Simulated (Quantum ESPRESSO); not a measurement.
# Magnetic state of Mn2Ga2S5 from several starts, part 2 of 3

Wanted: the moments of Mn2Ga2S5 and the energy of each order that was tried.

Quantum ESPRESSO 7.5; PBE with U = 4 eV on Mn d (ortho-atomic projectors); plane waves with GBRV 1.5 PBE potentials, no spin-orbit coupling.

So far, absolute magnetization (μB): step 2 (run 1, typed as ferro ++) 10.0.

### 3. Run 2, typed as antiferro +−

pw.in reads:

```
&CONTROL
  calculation = 'scf'
  prefix = 'pwscf'
  outdir = './tmp'
  pseudo_dir = './pseudo'
  disk_io = 'nowf'
  tprnfor = .true.
  tstress = .true.
/
&SYSTEM
  ibrav = 0
  celldm(1) = 8
  nat = 9
  ntyp = 4
  ecutwfc = 40
  ecutrho = 280
  nbnd = 63
  occupations = 'smearing'
  smearing = 'fd'
  degauss = 0.00146997
  nspin = 2
  starting_magnetization(1) = 0.3
  starting_magnetization(2) = -0.3
  starting_magnetization(3) = 0
  starting_magnetization(4) = 0
/
&ELECTRONS
  conv_thr = 1.8d-08
  electron_maxstep = 150
  mixing_beta = 0.3
/
ATOMIC_SPECIES
Mn1    54.9380 mn_pbe_v1.5.uspp.F.UPF
Mn2    54.9380 mn_pbe_v1.5.uspp.F.UPF
Ga     69.7230 ga_pbe_v1.4.uspp.F.UPF
S      32.0600 s_pbe_v1.4.uspp.F.UPF
CELL_PARAMETERS alat
   0.8806016239197    0.0000000000000    0.0000000000000
  -0.4403008119717    0.7626233769333    0.0000000000000
   0.0000000000000    0.0000000000000    3.6220040480000
ATOMIC_POSITIONS crystal
Mn1     0.3333333300    0.6666666700    0.4018990000
Mn2     0.6666666700    0.3333333300    0.5981010000
Ga      0.3333333300    0.6666666700    0.8286040000
Ga      0.6666666700    0.3333333300    0.1713960000
S       0.0000000000    0.0000000000    0.5000000000
S       0.3333333300    0.6666666700    0.6831100000
S       0.6666666700    0.3333333300    0.3168900000
S       0.3333333300    0.6666666700    0.1058920000
S       0.6666666700    0.3333333300    0.8941080000
K_POINTS automatic
8 8 2 0 0 0
HUBBARD {ortho-atomic}
U Mn1-3d 4.0000
U Mn2-3d 4.0000
```

Launch:

```bash
> OMP_NUM_THREADS=1 mpirun -n 4 pw.x -nk 4 -in pw.in > pw.out
```

Log:

```text
[banner, memory and clock lines left out]
Program PWSCF v.7.5 starts

     Message from routine setup:
     using ibrav=0 with symmetry is DISCOURAGED, use correct ibrav instead

     bravais-lattice index     =            0
     lattice parameter (alat)  =       8.0000  a.u.
     unit-cell volume          =    1245.3989 (a.u.)^3
     number of atoms/cell      =            9
     number of atomic types    =            4
     number of electrons       =        98.00
     number of Kohn-Sham states=           63
     kinetic-energy cutoff     =      40.0000  Ry
     charge density cutoff     =     280.0000  Ry
     scf convergence threshold =      1.8E-08
     mixing beta               =       0.3000
     number of iterations used =            8  plain     mixing
     Exchange-correlation=  SLA  PW   PBX  PBC
                           (   1   4   3   4   0   0   0)
     Hubbard projectors: ortho-atomic
     Hubbard parameters of DFT+U (Dudarev formulation) in eV:
     U(Mn1-3d) =  4.0000
     U(Mn2-3d) =  4.0000

     Internal variables: lda_plus_u =T, lda_plus_u_kind = 0

     Internal variables: orbital_resolved =F, hub_pot_fix =F, apply_U = F

     celldm(1)=   8.000000  celldm(2)=   0.000000  celldm(3)=   0.000000
     celldm(4)=   0.000000  celldm(5)=   0.000000  celldm(6)=   0.000000

     crystal axes: (cart. coord. in units of alat)
               a(1) = (   0.880602   0.000000   0.000000 )
               a(2) = (  -0.440301   0.762623   0.000000 )
               a(3) = (   0.000000   0.000000   3.622004 )

     reciprocal axes: (cart. coord. in units 2 pi/alat)
               b(1) = (  1.135587  0.655632 -0.000000 )
               b(2) = (  0.000000  1.311263  0.000000 )
               b(3) = (  0.000000 -0.000000  0.276090 )

     PseudoPot. # 1 for Mn read from file:
     mn_pbe_v1.5.uspp.F.UPF
     Pseudo is Ultrasoft + core correction, Zval = 15.0

     PseudoPot. # 2 for Mn read from file:
     mn_pbe_v1.5.uspp.F.UPF
     Pseudo is Ultrasoft + core correction, Zval = 15.0

     PseudoPot. # 3 for Ga read from file:
     ga_pbe_v1.4.uspp.F.UPF
     Pseudo is Ultrasoft + core correction, Zval = 19.0

     PseudoPot. # 4 for S  read from file:
     s_pbe_v1.4.uspp.F.UPF
     Pseudo is Ultrasoft + core correction, Zval =  6.0

     atomic species   valence    mass     pseudopotential
     Mn1              15.00    54.93800     Mn( 1.00)
     Mn2              15.00    54.93800     Mn( 1.00)
     Ga               19.00    69.72300     Ga( 1.00)
     S                 6.00    32.06000     S ( 1.00)

     Starting magnetic structure
     atomic species   magnetization
     Mn1             0.300
     Mn2            -0.300
     Ga              0.000
     S               0.000

      6 Sym. Ops. (no inversion) found

   Cartesian axes

     site n.     atom                  positions (alat units)
         1        Mn1    tau(   1) = (  -0.0000000   0.5084156   1.4556798  )
         2        Mn2    tau(   2) = (   0.4403008   0.2542078   2.1663242  )
         3        Ga     tau(   3) = (  -0.0000000   0.5084156   3.0012070  )
         4        Ga     tau(   4) = (   0.4403008   0.2542078   0.6207970  )
         5        S      tau(   5) = (   0.0000000   0.0000000   1.8110020  )
         6        S      tau(   6) = (  -0.0000000   0.5084156   2.4742272  )
         7        S      tau(   7) = (   0.4403008   0.2542078   1.1477769  )
         8        S      tau(   8) = (  -0.0000000   0.5084156   0.3835413  )
         9        S      tau(   9) = (   0.4403008   0.2542078   3.2384628  )

     number of k points=    20  Fermi-Dirac smearing, width (Ry)=  0.0015
                       cart. coord. in units 2pi/alat
        k(    1) = (   0.0000000   0.0000000   0.0000000), wk =   0.0078125
        k(    2) = (   0.0000000   0.0000000  -0.1380451), wk =   0.0078125
        k(    3) = (   0.0000000   0.1639079   0.0000000), wk =   0.0468750
        k(    4) = (   0.0000000   0.1639079  -0.1380451), wk =   0.0468750
        k(    5) = (   0.0000000   0.3278158   0.0000000), wk =   0.0468750
        [... 15 further k-points ...]

     Dense  grid:    98717 G-vectors     FFT dimensions: (  40,  40, 160)

     Smooth grid:    42543 G-vectors     FFT dimensions: (  30,  30, 120)

     Check: negative core charge=   -0.000018
     Generating pointlists ...
     new r_m :   0.2452 (alat units)  1.9615 (a.u.) for type    1
     new r_m :   0.2452 (alat units)  1.9615 (a.u.) for type    2
     new r_m :   0.2174 (alat units)  1.7390 (a.u.) for type    3
     new r_m :   0.2174 (alat units)  1.7390 (a.u.) for type    4

     Initial potential from superposition of free atoms

     starting charge      94.9996, renormalised to      98.0000

     STARTING HUBBARD OCCUPATIONS:

     =================== HUBBARD OCCUPATIONS ===================
     ------------------------ ATOM    1 ------------------------
     Tr[ns(  1)] (up, down, total) =   5.00000  0.00000  5.00000
     Atomic magnetic moment for atom   1 =   5.00000
     [... lines left out ...]
     ------------------------ ATOM    2 ------------------------
     Tr[ns(  2)] (up, down, total) =   0.00000  5.00000  5.00000
     Atomic magnetic moment for atom   2 =  -5.00000
     [... lines left out ...]
     Number of occupied Hubbard levels =   10.0000

     Atomic wfc used for Hubbard projectors are orthogonalized

     Starting wfcs are   70 randomized atomic wfcs

     Self-consistent Calculation

     iteration #  1     ecut=    40.00 Ry     beta= 0.30
     Davidson diagonalization with overlap
     ethr =  1.00E-02,  avg # of iterations =  6.8

     =================== HUBBARD OCCUPATIONS ===================
     ------------------------ ATOM    1 ------------------------
     Tr[ns(  1)] (up, down, total) =   1.92797  0.12020  2.04817
     Atomic magnetic moment for atom   1 =   1.80777
     [... lines left out ...]
     ------------------------ ATOM    2 ------------------------
     Tr[ns(  2)] (up, down, total) =   0.12011  1.92875  2.04886
     Atomic magnetic moment for atom   2 =  -1.80864
     [... lines left out ...]
     Number of occupied Hubbard levels =    4.0970

     total energy              =   -1344.20285341 Ry
     estimated scf accuracy    <      67.37283371 Ry

     total magnetization       =    -0.00 Bohr mag/cell
     absolute magnetization    =     4.23 Bohr mag/cell

     iteration #  2     ecut=    40.00 Ry     beta= 0.30
     Davidson diagonalization with overlap
     ethr =  1.00E-02,  avg # of iterations =  9.2

     total energy              =   -1321.05896867 Ry
     estimated scf accuracy    <    1808.01567757 Ry

     total magnetization       =     0.02 Bohr mag/cell
     absolute magnetization    =     1.05 Bohr mag/cell

     [... further iterations left out ...]

     iteration # 17     ecut=    40.00 Ry     beta= 0.30
     Davidson diagonalization with overlap
     ethr =  1.01E-10,  avg # of iterations =  3.8

     total energy              =   -1373.88510371 Ry
     estimated scf accuracy    <       0.00000002 Ry

     total magnetization       =     0.00 Bohr mag/cell
     absolute magnetization    =     9.73 Bohr mag/cell

     iteration # 18     ecut=    40.00 Ry     beta= 0.30
     Davidson diagonalization with overlap
     ethr =  2.44E-11,  avg # of iterations =  2.9

     Magnetic moment per site  (integrated on atomic sphere of radius R)
     atom   1 (R=0.245)  charge= 13.0348  magn=  4.3757
     atom   2 (R=0.245)  charge= 13.0348  magn= -4.3757
     atom   3 (R=0.217)  charge= 16.5620  magn= -0.0095
     atom   4 (R=0.217)  charge= 16.5620  magn=  0.0095
     atom   5 (R=0.217)  charge=  3.6384  magn=  0.0000
     atom   6 (R=0.217)  charge=  3.6521  magn= -0.0353
     atom   7 (R=0.217)  charge=  3.6521  magn=  0.0353
     atom   8 (R=0.217)  charge=  3.5840  magn=  0.0127
     atom   9 (R=0.217)  charge=  3.5840  magn= -0.0127

     End of self-consistent calculation

     =================== HUBBARD OCCUPATIONS ===================
     ------------------------ ATOM    1 ------------------------
     Tr[ns(  1)] (up, down, total) =   4.96002  0.30727  5.26729
     Atomic magnetic moment for atom   1 =   4.65275
     [... lines left out ...]
     ------------------------ ATOM    2 ------------------------
     Tr[ns(  2)] (up, down, total) =   0.30727  4.96002  5.26729
     Atomic magnetic moment for atom   2 =  -4.65275
     [... lines left out ...]
     Number of occupied Hubbard levels =   10.5346

     [... lines left out ...]
     the Fermi energy is     7.8122 ev

!    total energy              =   -1373.88510372 Ry
     estimated scf accuracy    <          2.6E-09 Ry
     smearing contrib. (-TS)   =      -0.00000001 Ry
     internal energy E=F+TS    =   -1373.88510371 Ry

     The total energy is F=E-TS. E is the sum of the following terms:
     one-electron contribution =   -1194.19203775 Ry
     hartree contribution      =     629.06956697 Ry
     xc contribution           =    -192.96197637 Ry
     ewald contribution        =    -615.89351642 Ry
     Hubbard energy            =       0.09285985 Ry

     total magnetization       =    -0.00 Bohr mag/cell
     absolute magnetization    =     9.73 Bohr mag/cell

     convergence has been achieved in  18 iterations

     Forces acting on atoms (cartesian axes, Ry/au):

     atom    1 type  1   force =     0.00000000    0.00000000    0.00641951
     atom    2 type  2   force =     0.00000000   -0.00000000   -0.00642820
     atom    3 type  3   force =     0.00000000    0.00000000   -0.01013391
     atom    4 type  3   force =     0.00000000    0.00000000    0.01014968
     atom    5 type  4   force =     0.00000000    0.00000000   -0.00000036
     atom    6 type  4   force =     0.00000000    0.00000000    0.02342501
     atom    7 type  4   force =     0.00000000   -0.00000000   -0.02342819
     atom    8 type  4   force =     0.00000000    0.00000000    0.00073929
     atom    9 type  4   force =     0.00000000    0.00000000   -0.00074284

     Total force =     0.037242     Total SCF correction =     0.000171

     Computing stress (Cartesian axis) and pressure

          total   stress  (Ry/bohr**3)                   (kbar)     P=       15.21
   0.00012093   0.00000000   0.00000000           17.79        0.00        0.00
   0.00000000   0.00012093   0.00000000            0.00       17.79        0.00
   0.00000000   0.00000000   0.00006834            0.00        0.00       10.05
```

Elapsed: 6 min, on 4 MPI ranks of Arm Neoverse N1, shared host; peak memory 1.1 GiB; 24 min of CPU time.

Spin moment in the atom's sphere by atom:

```tsv
atom	spin moment in the atom's sphere (μB)
Mn1	4.38
Mn2	-4.38
Ga3	-0.01
Ga4	0.01
S5	0.00
S6	-0.04
S7	0.04
S8	0.01
S9	-0.01
```

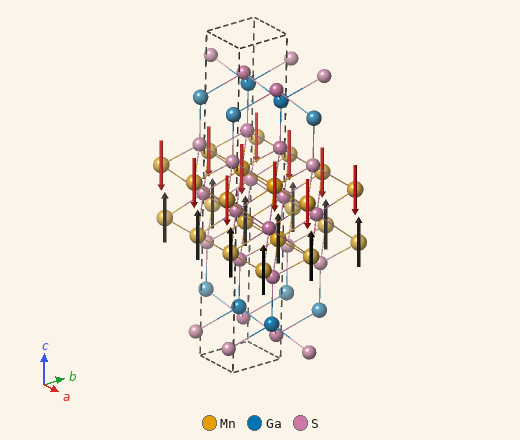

Spin moment in the atom's sphere as arrows, the longest 4.38 μB. Up and down stand for the sign. Arrows give size and sign along the axis of quantisation, drawn up and down the page. The two directions have two colours. 2×1×1 cells are drawn. Some periodic images of atoms are drawn too.

This step gave:

```
smearing term TS       : 1.07e-7 eV
pressure               : 1.521 GPa
magnetization          : 0 μB
absolute magnetization : 9.729 μB
final state            : antiferromagnetic
```

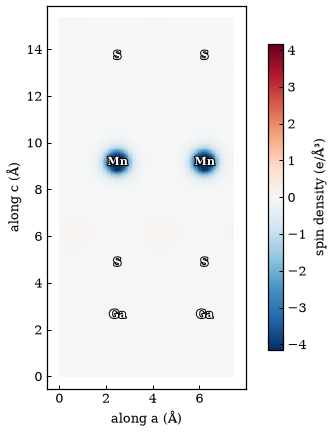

Spin density in the ac plane at fractional y = 0.333, with atoms of Mn and Ga and S within 0.2 Å of it.

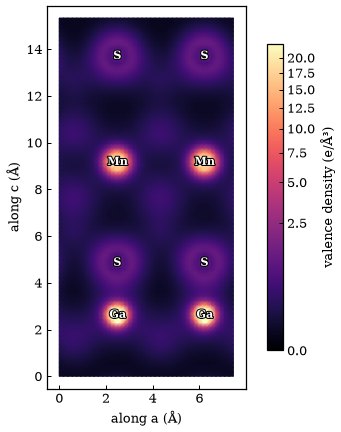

Valence density in the ac plane at fractional y = 0.333, with atoms of Mn and Ga and S within 0.2 Å of it. It is the smooth field of the valence electrons, not physical close to the nuclei. The colour scale is stretched toward low values.

### 4. Run 3, typed as antiferro q=(0,1/2,0) +−−+

This order needs a doubled cell of 18 atoms. The wavevector q is in fractions of the reciprocal vectors of the crystal's primitive cell, as the cells of these inputs are built from it; moments change sign between cells as cos(2π q·R).

pw.in reads:

```
&CONTROL
  calculation = 'scf'
  prefix = 'pwscf'
  outdir = './tmp'
  pseudo_dir = './pseudo'
  disk_io = 'nowf'
  tprnfor = .true.
  tstress = .true.
/
&SYSTEM
  ibrav = 0
  celldm(1) = 8
  nat = 18
  ntyp = 4
  ecutwfc = 40
  ecutrho = 280
  nbnd = 121
  occupations = 'smearing'
  smearing = 'fd'
  degauss = 0.00146997
  nspin = 2
  starting_magnetization(1) = 0.3
  starting_magnetization(2) = -0.3
  starting_magnetization(3) = 0
  starting_magnetization(4) = 0
/
&ELECTRONS
  conv_thr = 3.6d-08
  electron_maxstep = 150
  mixing_beta = 0.3
/
ATOMIC_SPECIES
Mn1    54.9380 mn_pbe_v1.5.uspp.F.UPF
Mn2    54.9380 mn_pbe_v1.5.uspp.F.UPF
Ga     69.7230 ga_pbe_v1.4.uspp.F.UPF
S      32.0600 s_pbe_v1.4.uspp.F.UPF
CELL_PARAMETERS alat
   0.8806016239197    0.0000000000000    0.0000000000000
  -0.8806016239434    1.5252467538666    0.0000000000000
   0.0000000000000    0.0000000000000    3.6220040480000
ATOMIC_POSITIONS crystal
Mn1     0.3333333300    0.3333333350    0.4018990000
Mn2     0.3333333300    0.8333333350    0.4018990000
Mn2     0.6666666700    0.1666666650    0.5981010000
Mn1     0.6666666700    0.6666666650    0.5981010000
Ga      0.3333333300    0.3333333350    0.8286040000
Ga      0.3333333300    0.8333333350    0.8286040000
Ga      0.6666666700    0.1666666650    0.1713960000
Ga      0.6666666700    0.6666666650    0.1713960000
S       0.0000000000    0.0000000000    0.5000000000
S       0.0000000000    0.5000000000    0.5000000000
S       0.3333333300    0.3333333350    0.6831100000
S       0.3333333300    0.8333333350    0.6831100000
S       0.6666666700    0.1666666650    0.3168900000
S       0.6666666700    0.6666666650    0.3168900000
S       0.3333333300    0.3333333350    0.1058920000
S       0.3333333300    0.8333333350    0.1058920000
S       0.6666666700    0.1666666650    0.8941080000
S       0.6666666700    0.6666666650    0.8941080000
K_POINTS automatic
8 4 2 0 0 0
HUBBARD {ortho-atomic}
U Mn1-3d 4.0000
U Mn2-3d 4.0000
```

Log:

```text
     [... lines left out ...]
Program PWSCF v.7.5 starts
     [... lines left out ...]
     number of atoms/cell      =           18
     [... lines left out ...]
     number of electrons       =       196.00
     number of Kohn-Sham states=          121
     kinetic-energy cutoff     =      40.0000  Ry
     charge density cutoff     =     280.0000  Ry
     scf convergence threshold =      3.6E-08
     [... lines left out ...]
      4 Sym. Ops., with inversion, found
     [... lines left out ...]
     number of k points=    26  Fermi-Dirac smearing, width (Ry)=  0.0015
     [... lines left out ...]
     iteration # 18     ecut=    40.00 Ry     beta= 0.30
     [... lines left out ...]
     Magnetic moment per site  (integrated on atomic sphere of radius R)
     atom   1 (R=0.245)  charge= 13.0297  magn=  4.3956
     atom   2 (R=0.245)  charge= 13.0298  magn= -4.3956
     atom   3 (R=0.245)  charge= 13.0298  magn= -4.3956
     atom   4 (R=0.245)  charge= 13.0297  magn=  4.3956
     atom   5 (R=0.217)  charge= 16.5626  magn= -0.0040
     atom   6 (R=0.217)  charge= 16.5627  magn=  0.0040
     atom   7 (R=0.217)  charge= 16.5627  magn=  0.0040
     atom   8 (R=0.217)  charge= 16.5626  magn= -0.0040
     atom   9 (R=0.217)  charge=  3.6407  magn= -0.0240
     atom  10 (R=0.217)  charge=  3.6411  magn=  0.0240
     atom  11 (R=0.217)  charge=  3.6525  magn= -0.0131
     atom  12 (R=0.217)  charge=  3.6524  magn=  0.0131
     atom  13 (R=0.217)  charge=  3.6524  magn=  0.0131
     atom  14 (R=0.217)  charge=  3.6525  magn= -0.0131
     atom  15 (R=0.217)  charge=  3.5842  magn= -0.0051
     atom  16 (R=0.217)  charge=  3.5842  magn=  0.0051
     atom  17 (R=0.217)  charge=  3.5842  magn=  0.0051
     atom  18 (R=0.217)  charge=  3.5842  magn= -0.0051
     [... lines left out ...]
     Tr[ns(  1)] (up, down, total) =   4.96003  0.29423  5.25426
     [... lines left out ...]
     Tr[ns(  2)] (up, down, total) =   0.29424  4.96002  5.25426
     [... lines left out ...]
     Tr[ns(  3)] (up, down, total) =   0.29424  4.96002  5.25426
     [... lines left out ...]
     Tr[ns(  4)] (up, down, total) =   4.96003  0.29423  5.25426
     [... lines left out ...]
     the Fermi energy is     7.9496 ev
!    total energy              =   -2747.76590819 Ry
     estimated scf accuracy    <          7.3E-09 Ry
     smearing contrib. (-TS)   =      -0.00000445 Ry
     [... lines left out ...]
     total magnetization       =     0.00 Bohr mag/cell
     absolute magnetization    =    19.45 Bohr mag/cell
     convergence has been achieved in  18 iterations
     [... lines left out ...]
     Total force =     0.051182     Total SCF correction =     0.000564
     [... lines left out ...]
          total   stress  (Ry/bohr**3)                   (kbar)     P=       16.98
     [... lines left out ...]
```

The job ended after 46 min (4 MPI ranks; peak memory 3 GiB; 3 h of CPU time).

Spin moment in the atom's sphere by atom:

```tsv
atom	spin moment in the atom's sphere (μB)
Mn1	4.40
Mn2	-4.40
Mn3	-4.40
Mn4	4.40
Ga5	0.00
Ga6	0.00
Ga7	0.00
Ga8	0.00
S9	-0.02
S10	0.02
S11	-0.01
S12	0.01
S13	0.01
S14	-0.01
S15	-0.01
S16	0.01
S17	0.01
S18	-0.01
```

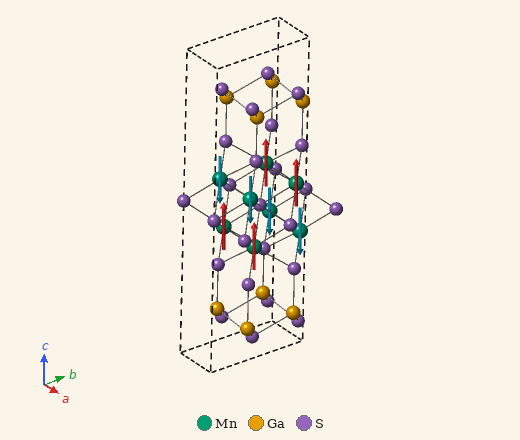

Spin moment in the atom's sphere as arrows, the longest 4.40 μB. Up and down stand for the sign. Arrows give size and sign along the axis of quantisation, drawn up and down the page. The two directions have two colours. 2×1×1 cells are drawn. Some periodic images of atoms are drawn too.

Numbers from this step:

```yaml
smearing_term_ts: 6.05e-5 eV
pressure: 1.698 GPa
magnetization: 0 μB
absolute_magnetization: 19.45 μB
final_state: antiferromagnetic
```

(Continued in part 3 of 3.)

[Logs and program files are shortened in this print: banners, set-up blocks, solver, clock and traceback lines can be left out without a mark of their own.]

[Logs are printed without paths, hosts, clocks, repeated set-up lines and the standing remarks that a program may print on its own settings, such as how far it seeks lower states.]

[Hosts, paths, dates, database ids (printed as entryN), source tags and the programs' standing remarks are cut or masked in the printed files.]

[Where a cell is said to come from a database of computed structures, the database is the Materials Project.]
